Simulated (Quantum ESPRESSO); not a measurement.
**SnS2 (Berndtite-2T): functionals and potentials for phonons**

Aim: how far do the phonons of SnS2 (Berndtite-2T) hang on the functional and the potentials?

Program: Quantum ESPRESSO 7.5. Level of theory: DFT LDA, scalar-relativistic, plane waves, PseudoDojo norm-conserving pseudopotentials. Results are calculated unless marked as measured.

Experimental background.

For SnS2, 1T layered (bulk crystal), “Stress-Tuned Optical Transitions in Layered 1T-MX2 (M=Hf, Zr, Sn; X=S, Se) Crystals” (2022, pmc:9565717) quotes earlier work: lattice constant a (a, quoted experimental value) 3.65 Å [Literature value; measurement temperature not stated.]; lattice constant c (c, quoted experimental value) 5.9 Å [Literature value; measurement temperature not stated.].

For SnS2, 2H-SnS2 (trigonal, CdI2 type) (bulk 2H-SnS2 from literature), “Low-Frequency Raman Spectroscopy of Few-Layer 2H-SnS2” (2018, arxiv:1807.02214) quotes earlier work: Raman mode (Eg, bulk) 205.5 cm⁻¹ [literature value quoted in the introduction]; Raman mode (A1g, bulk) 315 cm⁻¹ [literature value quoted in the introduction].

Most raw output is cut from this account.

The database entry behind the starting cell differs from later determinations by our own check (c about 0.5 % short), so it need not match the best structure at ambient conditions.

## Step 1: The starting structure

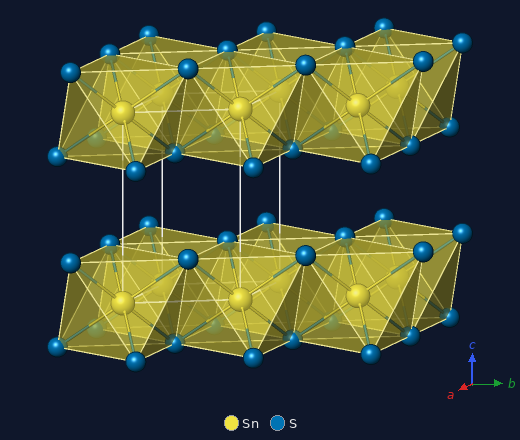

The starting structure, seen slightly off an axis (tin yellow, sulfur blue). 1×2×1 cells are drawn. Some periodic images of atoms are drawn too.

As a file:

```cif
data_structure
_symmetry_space_group_name_H-M 'P-3m1'
_symmetry_Int_Tables_number 164
_cell_length_a 3.6390
_cell_length_b 3.6390
_cell_length_c 5.8680
_cell_angle_alpha 90.000
_cell_angle_beta 90.000
_cell_angle_gamma 120.000
_cell_volume 67.30
loop_
_atom_site_label
_atom_site_type_symbol
_atom_site_symmetry_multiplicity
_atom_site_Wyckoff_symbol
_atom_site_fract_x
_atom_site_fract_y
_atom_site_fract_z
_atom_site_occupancy
Sn1 Sn 1 a 0.00000 0.00000 0.00000 1
S1 S 2 d 0.33333 0.66667 0.25000 1
```

## Step 2: A probe with smearing

A cheap run with smearing and empty bands tells whether the crystal has a gap, which decides between fixed occupations and smearing later on.

probe.in

```
&CONTROL
  calculation = 'scf'
  prefix      = 'x'
  outdir      = './tmp'
  pseudo_dir  = './pseudo'
  tprnfor     = .true.
  tstress     = .true.
  verbosity   = 'high'
/
&SYSTEM
  ibrav       = 4
  celldm(1)   = 6.87671337
  celldm(3)   = 1.61253092
  nat         = 3
  ntyp        = 2
  ecutwfc     = 72.0
  occupations = 'smearing'
  smearing    = 'gaussian'
  degauss     = 0.01
/
&ELECTRONS
  conv_thr         = 1.0d-07
  mixing_beta      = 0.7
  electron_maxstep = 100
/
ATOMIC_SPECIES
 Sn    118.7100  Sn.upf
 S      32.0600  S.upf
ATOMIC_POSITIONS crystal
 Sn     0.000000000   0.000000000   0.000000000
 S      0.333333330   0.666666670   0.250000000
 S      0.666666670   0.333333330   0.750000000
K_POINTS automatic
 6 6 4 0 0 0
```

On the command line:

```bash
$ OMP_NUM_THREADS=1 mpirun -n 4 pw.x -nk 4 -in probe.in > probe.out
```

Wall time 6.4 s (4 MPI ranks of Arm Neoverse V2, shared host); 25 s of CPU time.

This step gave:

```
volume per atom   : 22.43 Å³
pressure          : -0.5153 GPa
gap on the k-mesh : 1.265 eV
```

A gap of 1.3 eV opens on this mesh, so the crystal is taken as an insulator; the start stands at -0.52 GPa.

## Step 3: Relaxing the cell and atoms

The relaxation runs at a cutoff a fifth above that of the response, since stress converges more slowly with the basis than frequencies do. Forces and stress are brought to rest with tight thresholds.

relax.in

```
&CONTROL
  calculation   = 'vc-relax'
  prefix        = 'x'
  outdir        = './tmp'
  pseudo_dir    = './pseudo'
  tprnfor       = .true.
  tstress       = .true.
  forc_conv_thr = 2.0d-05
  etot_conv_thr = 1.0d-07
  nstep         = 40
/
&SYSTEM
  ibrav       = 4
  celldm(1)   = 6.87671337
  celldm(3)   = 1.61253092
  nat         = 3
  ntyp        = 2
  ecutwfc     = 86
  occupations = 'fixed'
  nbnd        = 15
/
&ELECTRONS
  conv_thr         = 1.0d-11
  mixing_beta      = 0.7
  electron_maxstep = 100
/
&IONS
/
&CELL
  press_conv_thr = 0.2
/
ATOMIC_SPECIES
 Sn    118.7100  Sn.upf
 S      32.0600  S.upf
ATOMIC_POSITIONS crystal
 Sn     0.000000000   0.000000000   0.000000000
 S      0.333333330   0.666666670   0.250000000
 S      0.666666670   0.333333330   0.750000000
K_POINTS automatic
 9 9 4 0 0 0
```

On the command line:

```bash
$ OMP_NUM_THREADS=1 mpirun -n 4 pw.x -nk 4 -in relax.in > relax.out
```

Elapsed: 3.5 min, on 4 MPI ranks.

Relaxation path:

| step | energy less that of the first step (eV) | largest force (eV/Å) | pressure (GPa) | volume (Å³) |
| --- | --- | --- | --- | --- |
| 1 | 0.0000 | 0.0230 | -0.56 | 67.30 |
| 2 | -0.0006 | 0.0460 | -0.34 | 67.10 |
| 3 | -0.0012 | 0.0666 | -0.10 | 66.84 |
| 4 | -0.0017 | 0.0783 | 0.15 | 66.49 |
| 5 | -0.0024 | 0.0716 | 0.33 | 66.12 |
| 6 | -0.0030 | 0.0488 | 0.37 | 65.81 |
| 7 | -0.0039 | 0.0067 | 0.29 | 65.47 |
| 8 | -0.0047 | 0.0381 | 0.09 | 65.20 |
| 9 | -0.0052 | 0.0507 | -0.07 | 65.14 |
| 10 | -0.0056 | 0.0372 | -0.14 | 65.13 |
| 11 | -0.0057 | 0.0145 | -0.09 | 65.11 |
| 12 | -0.0057 | 0.0017 | -0.02 | 65.09 |
| 13 | -0.0057 | 0.0001 | 0.00 | 65.08 |
| 14 | -0.0057 | 0.0001 | 0.00 | 65.08 |

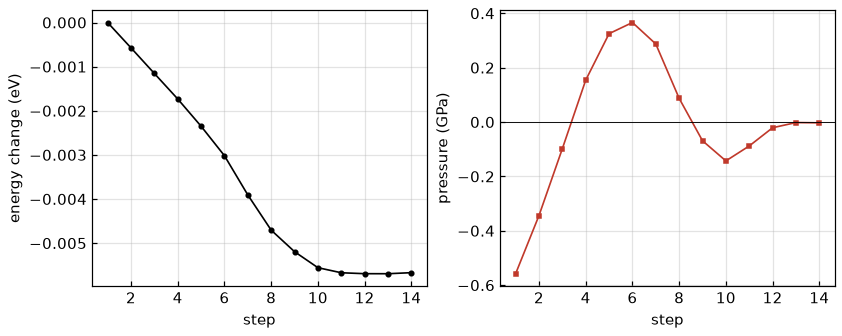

Energy and pressure along the relaxation.

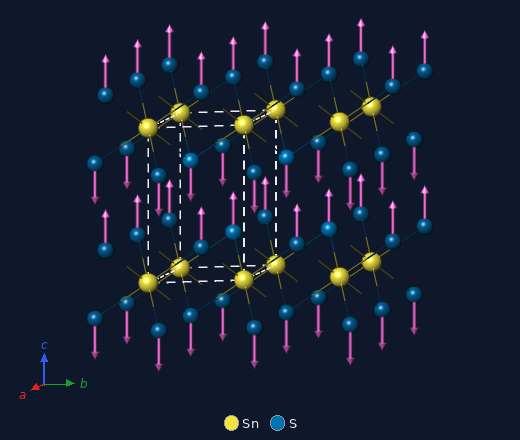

Displacements in the relaxation, exaggerated, measured against the changing cell; the longest in the cell stands for 0.05 Å. 1×2×1 cells are drawn. Some periodic images of atoms are drawn too.

| conventional cell, symmetrised | before | after | change |
| --- | --- | --- | --- |
| a (Å) | 3.639 | 3.635 | -0.1 % |
| b (Å) | 3.639 | 3.635 | -0.1 % |
| c (Å) | 5.868 | 5.688 | -3.1 % |
| volume (Å³/atom) | 22.43 | 21.69 | -3.3 % |

The atoms that moved most (Å, as changes of fractional coordinates times the final cell):

| atom | dx | dy | dz | length |
| --- | --- | --- | --- | --- |
| S2 | 0.000 | 0.000 | 0.046 | 0.046 |
| S3 | 0.000 | 0.000 | -0.046 | 0.046 |

The relaxed structure:

```cif
data_structure
_symmetry_space_group_name_H-M 'P 1'
_symmetry_Int_Tables_number 1
_cell_length_a 3.6347
_cell_length_b 3.6347
_cell_length_c 5.6881
_cell_angle_alpha 90.000
_cell_angle_beta 90.000
_cell_angle_gamma 120.000
_cell_volume 65.08
loop_
_atom_site_label
_atom_site_type_symbol
_atom_site_fract_x
_atom_site_fract_y
_atom_site_fract_z
_atom_site_occupancy
Sn1 Sn 0.00000 0.00000 0.00000 1
S2 S 0.33333 0.66667 0.25807 1
S3 S 0.66667 0.33333 0.74193 1
```

The last row of the table of steps is pw.x's closing run on a basis chosen anew for the final cell, so its energy can jump.

Numbers from this step:

```yaml
volume_per_atom: 21.69 Å³
pressure: -0.003000 GPa
gap_on_the_k_mesh: 1.060 eV
```

The volume changes by -3.3 % from the cell with which this run began.

## Step 4: Ground state

The response is built on this ground state, so it is converged far tighter than an energy would need. With a gap, occupations are fixed, which also allows the response to an electric field.

scf.in

```
&CONTROL
  calculation = 'scf'
  prefix      = 'x'
  outdir      = './tmp'
  pseudo_dir  = './pseudo'
  tprnfor     = .true.
  tstress     = .true.
/
&SYSTEM
  ibrav       = 4
  celldm(1)   = 6.86868179
  celldm(3)   = 1.5649356
  nat         = 3
  ntyp        = 2
  ecutwfc     = 72.0
  occupations = 'fixed'
  nbnd        = 15
/
&ELECTRONS
  conv_thr         = 1.0d-12
  mixing_beta      = 0.7
  electron_maxstep = 100
/
ATOMIC_SPECIES
 Sn    118.7100  Sn.upf
 S      32.0600  S.upf
ATOMIC_POSITIONS crystal
 Sn     0.000000000   0.000000000   0.000000000
 S      0.333333333   0.666666667   0.258067835
 S      0.666666667   0.333333333   0.741932165
K_POINTS automatic
 9 9 4 0 0 0
```

On the command line:

```bash
$ OMP_NUM_THREADS=1 mpirun -n 4 pw.x -nk 4 -in scf.in > scf.out
```

Run time: 15 s. Hardware: 4 MPI ranks.

Numbers from this step:

* pressure: -0.008333 GPa

The cell stands at -0.0083 GPa, close enough for phonons.

## Step 5: Zone-centre response

At q = 0 one unit cell holds all displacements; symmetry groups them into irreducible representations that are solved one by one. The response to a field gives ε∞ and the Born charges, which polar modes need.

ph.in

```
phonons
&INPUTPH
  prefix = 'x'
  outdir = './tmp'
  fildyn = 'g.dyn'
  tr2_ph = 1.0d-18
  epsil  = .true.
/
0.000000000000 0.000000000000 0.000000000000
```

On the command line:

```bash
$ OMP_NUM_THREADS=1 mpirun -n 4 ph.x -nk 4 -in ph.in > ph.out
```

Wall time 6.9 min (4 MPI ranks); 28 min of CPU time.

Read from the output:

| Property | Result |
| --- | --- |
| miss of the charge sum rule | 0.02628 e |
| largest acoustic frequency at the zone centre before the sum rule | 1.14 cm⁻¹ |
| highest optical zone-centre mode (no LO-TO term) | 335.8 cm⁻¹ |
| lowest optical zone-centre mode | 205.8 cm⁻¹ |
| mean high-frequency dielectric constant | 9.150 |
| largest Born charge in size (third of the trace) | 4.006 e |

Born charge (rows field, columns displacement), before the sum rule (e), principal values of the symmetric part by kind of site:

| atom | atoms with these values | low | middle | high | mean |
| --- | --- | --- | --- | --- | --- |
| Sn1 | 1 | 2.09 | 4.97 | 4.97 | 4.01 |
| S2 | 2 | -2.50 | -2.50 | -1.04 | -2.01 |

In full for Sn1:

```
4.97 0.00 0.00
0.00 4.97 0.00
0.00 0.00 2.09
```

High-frequency dielectric tensor:

```
9.67 0.00 0.00
0.00 9.67 0.00
0.00 0.00 8.12
```

The acoustic modes at Γ come out as far as 1.1 cm⁻¹ from zero, where they should vanish, a small numerical error; the Born charges miss their sum rule by 0.026 e, which is fair.

## Step 6: Zone-centre analysis

A rigid shift of the crystal must cost nothing, but grids and finite bases break this; the acoustic sum rule is imposed before the matrix is diagonalised again. With Born charges the intensities follow, and the static dielectric tensor.

dynmat.in

```
&INPUT
  fildyn = 'g.dyn'
  asr    = 'crystal'
  fileig = 'dynmat.eig'
  lperm  = .true.
/
```

On the command line:

```bash
$ dynmat.x -in dynmat.in > dynmat.out
```

Run time: 0.47 s. Hardware: 1 thread.

Numbers from this step:

```yaml
mean_static_dielectric_constant: 16.45
```

Unit eigenvectors of the mass-weighted matrix after the sum rule; no LO-TO term. The modes at Γ (shares of kinetic energy by element, %):

| mode | frequency (cm⁻¹) | symmetry | Sn % | S % |
| --- | --- | --- | --- | --- |
| 1 | 0.0 | acoustic | 65 | 35 |
| 2 | 0.0 | acoustic | 65 | 35 |
| 3 | 0.0 | acoustic | 65 | 35 |
| 4 | 205.8 | Eu | 35 | 65 |
| 5 | 205.8 | Eu | 35 | 65 |
| 6 | 213.2 | Eg | 0 | 100 |
| 7 | 213.2 | Eg | 0 | 100 |
| 8 | 306.9 | A1g | 0 | 100 |
| 9 | 335.8 | A2u | 35 | 65 |

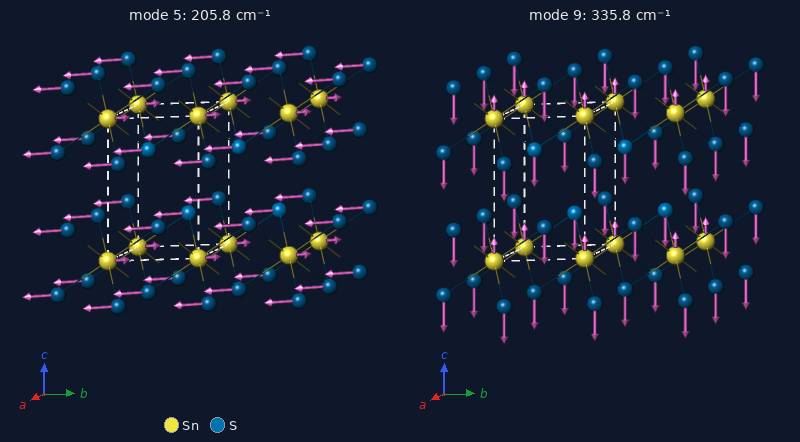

Displacement patterns of modes 5 and 9 at Γ; arrows are exaggerated. 1×2×1 cells are drawn. Some periodic images of atoms are drawn too.

Degenerate modes summed, no LO-TO term. Infrared lines, with heights relative to the strongest:

| position (cm⁻¹) | lines merged | label | IR intensity, relative |
| --- | --- | --- | --- |
| 206 | 2 | Eu | 100 |
| 213 | 2 | Eg | 0.0 |
| 307 | 1 | A1g | 0.0 |
| 336 | 1 | A2u | 8.8 |

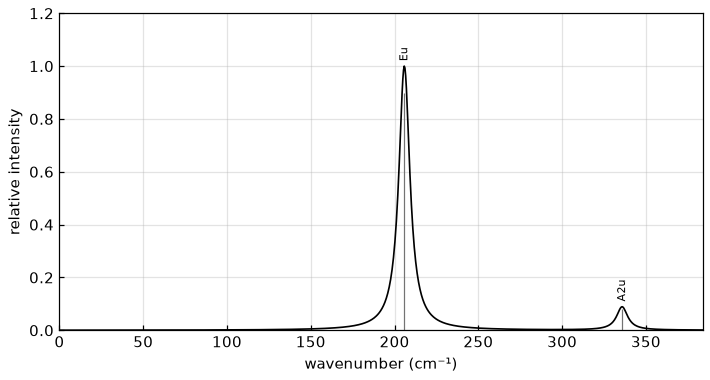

The infrared spectrum, broadened with Lorentzians of width 8 cm⁻¹; bars mark the lines.

Static dielectric tensor (ions relaxed, fixed cell):

```
20.27  0.00  0.00
 0.00 20.27  0.00
 0.00  0.00  8.82
```

The rule moves no optical mode by more than 0.1 cm⁻¹.

## Step 7: The LO-TO splitting (1 0 0)

A longitudinal polar mode sets up a macroscopic field that stiffens it; the term hangs on the direction from which q goes to zero.

dynmat.in

```
&INPUT
  fildyn = 'g.dyn'
  asr    = 'crystal'
  fileig = 'dynmat.eig'
  q(1)   = 1.0
  q(2)   = 0.0
  q(3)   = 0.0
/
```

On the command line:

```bash
$ dynmat.x -in dynmat.in > dynmat.out
```

The job ended after 0.47 s (1 thread).

Numbers from this step:

```yaml
highest_mode_moved_by_the_lo_to_term: 298.1 cm⁻¹
```

Zone-centre frequencies as printed; negative means imaginary. Modes:

| mode | frequency (cm⁻¹) |
| --- | --- |
| 1 | 0 |
| 2 | 0 |
| 3 | 0 |
| 4 | 205.8 |
| 5 | 213.2 |
| 6 | 213.2 |
| 7 | 298.1 |
| 8 | 306.9 |
| 9 | 335.8 |

The field moves one mode, from 206 to 298 cm⁻¹; the others stay.

## Step 8: Modes along a direction of q (0 0 1)

dynmat.in

```
&INPUT
  fildyn = 'g.dyn'
  asr    = 'crystal'
  fileig = 'dynmat.eig'
  q(1)   = 0.0
  q(2)   = 0.0
  q(3)   = 1.0
/
```

On the command line:

```bash
$ dynmat.x -in dynmat.in > dynmat.out
```

Wall time 0.47 s (1 thread).

Read from the output:

- highest mode moved by the LO-TO term: 350.0 cm⁻¹

Zone-centre frequencies as printed; negative means imaginary. Modes:

| mode | frequency (cm⁻¹) |
| --- | --- |
| 1 | 0 |
| 2 | 0 |
| 3 | 0 |
| 4 | 205.8 |
| 5 | 205.8 |
| 6 | 213.2 |
| 7 | 213.2 |
| 8 | 306.9 |
| 9 | 350 |

The field moves one mode, from 336 to 350 cm⁻¹; the others stay.

## Step 9: The LO-TO splitting (1 1 1)

dynmat.in

```
&INPUT
  fildyn = 'g.dyn'
  asr    = 'crystal'
  fileig = 'dynmat.eig'
  q(1)   = 1.0
  q(2)   = 1.0
  q(3)   = 1.0
/
```

On the command line:

```bash
$ dynmat.x -in dynmat.in > dynmat.out
```

Wall time 0.47 s (1 thread).

Read from the output:

- highest mode moved by the LO-TO term: 343.3 cm⁻¹

Zone-centre frequencies as printed; negative means imaginary. Modes:

| mode | frequency (cm⁻¹) |
| --- | --- |
| 1 | 0 |
| 2 | 0 |
| 3 | 0 |
| 4 | 205.8 |
| 5 | 213.2 |
| 6 | 213.2 |
| 7 | 270 |
| 8 | 306.9 |
| 9 | 343.3 |

The field moves 2 modes; the highest of them now lies at 343 cm⁻¹, where the highest that moved away lay at 336.

## Step 10: Relaxation, PBEsol, PseudoDojo NC

Each level has its own equilibrium cell, and frequencies belong to that cell.

The potential files change with the level, under the same file names as before.

This step: DFT PBEsol, scalar-relativistic, plane waves, PseudoDojo norm-conserving pseudopotentials (Quantum ESPRESSO 7.5).

Changes to relax.in since step 3:

```diff
@@ -13,4 +13,4 @@
   ibrav       = 4
-  celldm(1)   = 6.87671337
-  celldm(3)   = 1.61253092
+  celldm(1)   = 6.86868179
+  celldm(3)   = 1.5649356
   nat         = 3
@@ -36,4 +36,4 @@
  Sn     0.000000000   0.000000000   0.000000000
- S      0.333333330   0.666666670   0.250000000
- S      0.666666670   0.333333330   0.750000000
+ S      0.333333333   0.666666667   0.258067835
+ S      0.666666667   0.333333333   0.741932165
 K_POINTS automatic
```

On the command line:

```bash
$ OMP_NUM_THREADS=1 mpirun -n 4 pw.x -nk 4 -in relax.in > relax.out
```

The job ended after 4 min (4 MPI ranks).

Relaxation path:

| step | energy less that of the first step (eV) | largest force (eV/Å) | pressure (GPa) | volume (Å³) |
| --- | --- | --- | --- | --- |
| 1 | 0.0000 | 0.1081 | 2.08 | 65.08 |
| 2 | -0.0069 | 0.0200 | 1.02 | 65.77 |
| 3 | -0.0095 | 0.1136 | 0.15 | 66.47 |
| 4 | -0.0103 | 0.1207 | -0.04 | 66.72 |
| 5 | -0.0112 | 0.1133 | -0.14 | 66.95 |
| 6 | -0.0124 | 0.0945 | -0.20 | 67.23 |
| 7 | -0.0140 | 0.0627 | -0.23 | 67.60 |
| 8 | -0.0157 | 0.0160 | -0.21 | 68.10 |
| 9 | -0.0172 | 0.0396 | -0.12 | 68.75 |
| 10 | -0.0182 | 0.0664 | -0.03 | 69.23 |
| 11 | -0.0197 | 0.0717 | 0.07 | 69.82 |
| 12 | -0.0206 | 0.0383 | 0.08 | 70.15 |
| 13 | -0.0207 | 0.0081 | 0.02 | 70.15 |
| 14 | -0.0207 | 0.0005 | 0.00 | 70.10 |
| 15 | -0.0207 | 0.0006 | -0.01 | 70.06 |
| 16 | -0.0207 | 0.0003 | 0.00 | 70.05 |
| 17 | -0.0209 | 0.0003 | 0.00 | 70.05 |

| conventional cell, symmetrised | before | after | change |
| --- | --- | --- | --- |
| a (Å) | 3.635 | 3.655 | +0.6 % |
| b (Å) | 3.635 | 3.655 | +0.6 % |
| c (Å) | 5.688 | 6.054 | +6.4 % |
| volume (Å³/atom) | 21.69 | 23.35 | +7.6 % |

The atoms that moved most (Å, as changes of fractional coordinates times the final cell):

| atom | dx | dy | dz | length |
| --- | --- | --- | --- | --- |
| S2 | 0.000 | 0.000 | -0.086 | 0.086 |
| S3 | 0.000 | 0.000 | 0.086 | 0.086 |

Final coordinates:

```
CELL_PARAMETERS angstrom
3.65537 0.00000 0.00000
-1.82768 3.16564 0.00000
0.00000 0.00000 6.05385
ATOMIC_POSITIONS crystal
Sn 0.00000 0.00000 0.00000
S 0.33333 0.66667 0.24381
S 0.66667 0.33333 0.75619
```

Read from the output:

| Property | Result |
| --- | --- |
| volume per atom | 23.35 Å³ |
| pressure | -0.002333 GPa |
| gap on the k-mesh | 1.429 eV |

The volume changes by +7.6 % from the cell with which this run began.

## Step 11: Self-consistent run for the response, PBEsol, PseudoDojo NC

Changes to scf.in since step 4:

```diff
@@ -10,4 +10,4 @@
   ibrav       = 4
-  celldm(1)   = 6.86868179
-  celldm(3)   = 1.5649356
+  celldm(1)   = 6.90764515
+  celldm(3)   = 1.6561522
   nat         = 3
@@ -28,4 +28,4 @@
  Sn     0.000000000   0.000000000   0.000000000
- S      0.333333333   0.666666667   0.258067835
- S      0.666666667   0.333333333   0.741932165
+ S      0.333333333   0.666666667   0.243808753
+ S      0.666666667   0.333333333   0.756191247
 K_POINTS automatic
```

On the command line:

```bash
$ OMP_NUM_THREADS=1 mpirun -n 4 pw.x -nk 4 -in scf.in > scf.out
```

Run time: 17 s. Hardware: 4 MPI ranks.

This step gave:

```
pressure : -0.007667 GPa
```

## Step 12: Linear response at Γ, PBEsol, PseudoDojo NC

It starts from a fresh copy of the ground state of step 11.

ph.in is that of step 5.

On the command line:

```bash
$ OMP_NUM_THREADS=1 mpirun -n 4 ph.x -nk 4 -in ph.in > ph.out
```

Run time: 7.7 min. Hardware: 4 MPI ranks; 31 min of CPU time.

Numbers from this step:

```yaml
miss_of_the_charge_sum_rule: 0.02067 e
largest_acoustic_frequency_at_the_zone_centre_before_the_sum_rule: -8.05 cm⁻¹
highest_optical_zone_centre_mode_no_lo_to_term: 338.6 cm⁻¹
lowest_optical_zone_centre_mode: 200.4 cm⁻¹
mean_high_frequency_dielectric_constant: 7.629
largest_born_charge_in_size_third_of_the_trace: 3.830 e
```

Born charge (rows field, columns displacement), before the sum rule (e), principal values of the symmetric part by kind of site:

| atom | atoms with these values | low | middle | high | mean |
| --- | --- | --- | --- | --- | --- |
| Sn1 | 1 | 1.67 | 4.91 | 4.91 | 3.83 |
| S2 | 2 | -2.47 | -2.47 | -0.84 | -1.92 |

In full for S2:

```
-2.47  0.00  0.00
 0.00 -2.47  0.00
 0.00  0.00 -0.84
```

The acoustic modes at Γ come out as far as 8.1 cm⁻¹ from zero, where they should vanish, a small numerical error; the Born charges miss their sum rule by 0.021 e, which is fair.

## Step 13: Modes with the sum rule, PBEsol, PseudoDojo NC

dynmat.in

```
&INPUT
  fildyn = 'g.dyn'
  asr    = 'crystal'
  fileig = 'dynmat.eig'
  lperm  = .true.
/
```

On the command line:

```bash
$ dynmat.x -in dynmat.in > dynmat.out
```

Wall time 0.47 s (1 thread).

This step gave:

```yaml
highest_optical_zone_centre_mode_no_lo_to_term: 338.4 cm⁻¹
mean_static_dielectric_constant: 14.34
```

Unit eigenvectors of the mass-weighted matrix after the sum rule; no LO-TO term. Modes at Γ, with each element's share of the kinetic energy:

| mode | frequency (cm⁻¹) | symmetry | Sn % | S % |
| --- | --- | --- | --- | --- |
| 1 | 0.0 | acoustic | 65 | 35 |
| 2 | 0.0 | acoustic | 65 | 35 |
| 3 | 0.0 | acoustic | 65 | 35 |
| 4 | 200.4 | Eg | 0 | 100 |
| 5 | 200.4 | Eg | 0 | 100 |
| 6 | 203.5 | Eu | 35 | 65 |
| 7 | 203.5 | Eu | 35 | 65 |
| 8 | 303.4 | A1g | 0 | 100 |
| 9 | 338.4 | A2u | 35 | 65 |

With PBEsol and PseudoDojo NC the highest optical mode lies at 338 cm⁻¹, +0.8 % from the first level, in a cell 7.6 % larger.

## Step 14: Check by a frozen phonon, PBEsol, PseudoDojo NC

The atoms are moved along one mode, by 0.015 Å at most in any Cartesian component, and the restoring forces give its frequency without the response code: a check of the response kernel of this functional.

frozen.in

```
&CONTROL
  calculation = 'scf'
  prefix      = 'x'
  outdir      = './tmp'
  pseudo_dir  = './pseudo'
  tprnfor     = .true.
/
&SYSTEM
  ibrav       = 4
  celldm(1)   = 6.90764515
  celldm(3)   = 1.6561522
  nat         = 3
  ntyp        = 2
  ecutwfc     = 72.0
  occupations = 'fixed'
  nbnd        = 15
/
&ELECTRONS
  conv_thr         = 1.0d-11
  mixing_beta      = 0.7
  electron_maxstep = 100
/
ATOMIC_SPECIES
 Sn    118.7100  Sn.upf
 S      32.0600  S.upf
ATOMIC_POSITIONS crystal
 Sn     0.000000000   0.000000000   0.001338271
 S      0.333333333   0.666666667   0.241330990
 S      0.666666667   0.333333333   0.753713483
K_POINTS automatic
 9 9 4 0 0 0
```

On the command line:

```bash
$ OMP_NUM_THREADS=1 mpirun -n 4 pw.x -nk 4 -in frozen.in > frozen.out
```

Elapsed: 16 s, on 4 MPI ranks; 63 s of CPU time.

Read from the output:

```
gap on the k-mesh              : 1.427 eV
frequency from the forces      : 338.5 cm⁻¹
frequency from linear response : 338.4 cm⁻¹
```

The forces give 338.5 cm⁻¹ against 338.4 cm⁻¹ from linear response after the sum rule.

## Step 15: Check by a frozen phonon, PBEsol, PseudoDojo NC

Changes to frozen.in since step 14:

```diff
@@ -26,5 +26,5 @@
 ATOMIC_POSITIONS crystal
- Sn     0.000000000   0.000000000   0.001338271
- S      0.333333333   0.666666667   0.241330990
- S      0.666666667   0.333333333   0.753713483
+ Sn     0.000000000   0.000000000   0.000000000
+ S      0.338327435   0.668447763   0.243808753
+ S      0.661672565   0.331552237   0.756191247
 K_POINTS automatic
```

It took 49 s on 4 MPI ranks.

Numbers from this step:

- gap on the k-mesh: 1.420 eV
- frequency from the forces: 200.9 cm⁻¹
- frequency from linear response: 200.4 cm⁻¹

The forces give 200.9 cm⁻¹ against 200.4 cm⁻¹ from linear response after the sum rule.

(Part 1 of 2 ends here.)

[Host names and launcher messages were left out of these logs when they were recorded.]

[Logs are printed without paths, hosts, clocks, repeated set-up lines and the standing remarks that a program may print on its own settings, such as how far it seeks lower states.]

[Hosts, paths, dates, database ids (printed as entryN), source tags and the programs' standing remarks are cut or masked in the printed files.]
